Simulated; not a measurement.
# Structure of TiBr₃

TiBr₃, triclinic, space group P1̄ (No. 2), a = 6.250 Å, b = 6.256 Å, c = 7.343 Å, α = 65.0°, β = 64.8° and γ = 60.4°. The picture shows the structure after relaxing cell and atoms with PBEsol.

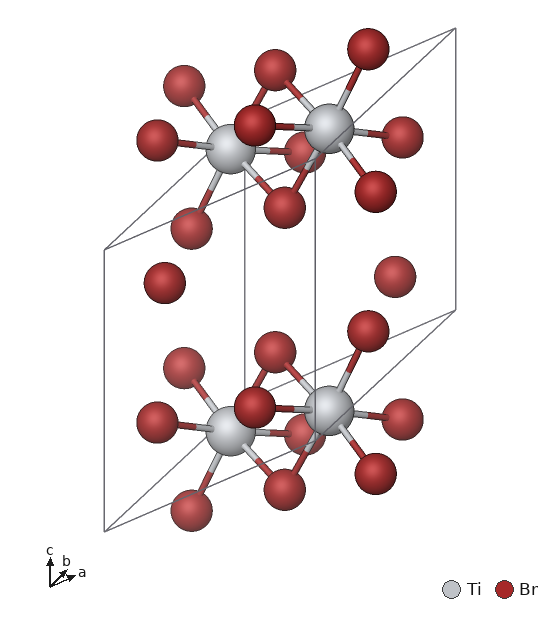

Thin lines mark the conventional cell. Atoms beyond the cell are drawn where they complete the neighbours of those inside.

**By how many Br atoms is Ti surrounded, and in which shape?** Six Br, at the corners of an octahedron, 2.53–2.59 Å away.

**And seen from Br: to which atoms is it bound?** To two Ti.

**Which formula do these two numbers give?** Each Ti has 6 bonds to Br and each Br has 2 to Ti, so there are 6/2 = 3 Br for each Ti: TiBr₃.

The run says nothing on whether this crystal structure is the stable one.

Measured cost: 6.2 min on 4 threads of Arm Neoverse V1, shared host (cell relaxation, PBEsol, spin-polarised, TiBr3, 8 atoms, k-mesh 7×7×6, cutoff 420 eV).
